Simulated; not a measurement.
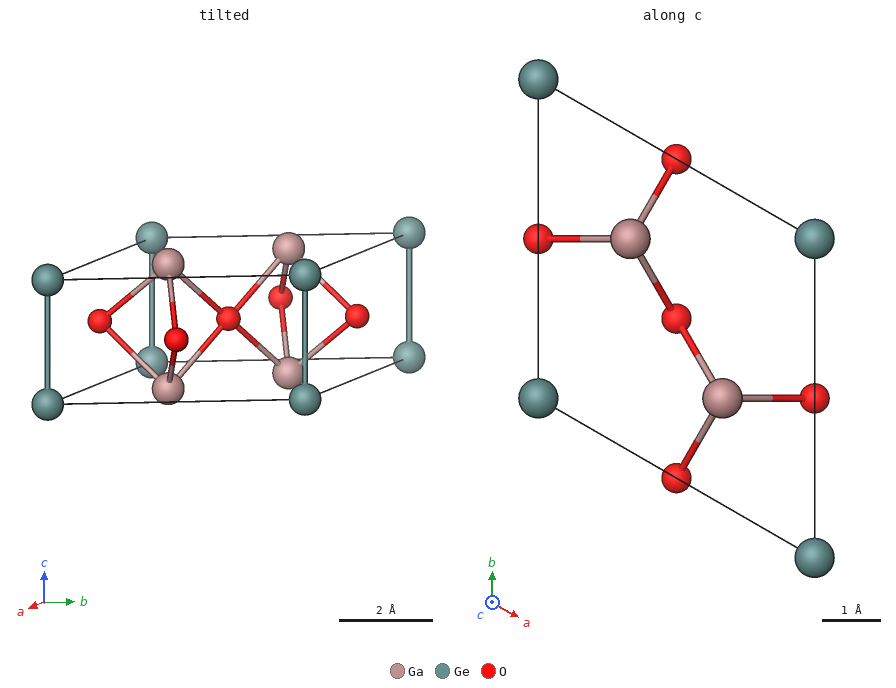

The crystal in a ball-and-stick representation, seen slightly off an axis and along the c axis. The conventional unit cell is outlined; an atom on or near a face, edge or corner is repeated at each equivalent position. Cell: a = 5.57 Å, b = 5.57 Å, c = 2.72 Å, α = 90.00°, β = 90.00°, γ = 120.00°.

The model was built from a structure type filled with these elements by a generator (whether the compound takes this form wasn't checked). Earlier steps of the study may have refined or changed the cell and positions. It went into a calculation with the program.

What can be read from this drawing?

The material is Ga2GeO3. The lattice is primitive hexagonal and the space group P6/mmm (No. 191). In terms of structure types, this is CeCo₃B₂ type. Cell content 2 Ga, 1 Ge, 3 O; Z = 1. Each Ga has six O in a trigonal prismatic arrangement at about 2.1 Å. Ge is coordinated by two Ge in a linear arrangement at about 2.7 Å. About every O there are four Ga in a distorted square planar arrangement at about 2.1 Å.

Computational set-up: DFT PBE, scalar-relativistic, plane waves, PAW, an energy cutoff of 420 eV, a 12×12×14 sampling of the Brillouin zone, Gaussian smearing of 0.1 eV, no spin polarisation.

What does the calculation say: metal or gapped?

A metal: bands cross the Fermi level.

Predict the Bader charges.

Ga +1.66 e; Ge +0.39 e; O -1.24 e.

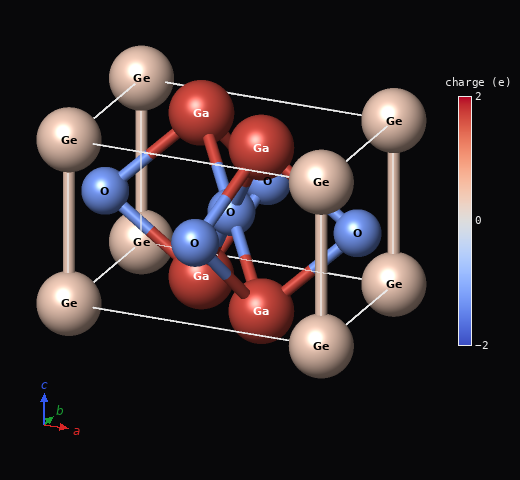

The atoms coloured by those charges. The run's cell of 6 atoms is drawn.

Are forces and stress small enough to call this relaxed?

Yes. All forces vanish to within 0.01 eV/Å. The pressure is 0.0 GPa, close to zero.

Run time: the PBE single point behind this (6 atoms in its input) took 3.2 min on one thread of Intel Xeon at 2.5 GHz (Skylake/Cascade Lake), with a peak memory of 0.77 GiB. Command: `dft run input.yaml --threads 1 --pin off --max-ram 2560MiB --backend cpu --events-out ev --progress --plain --runs-dir out`. The host was shared with other jobs. The program was a development build.
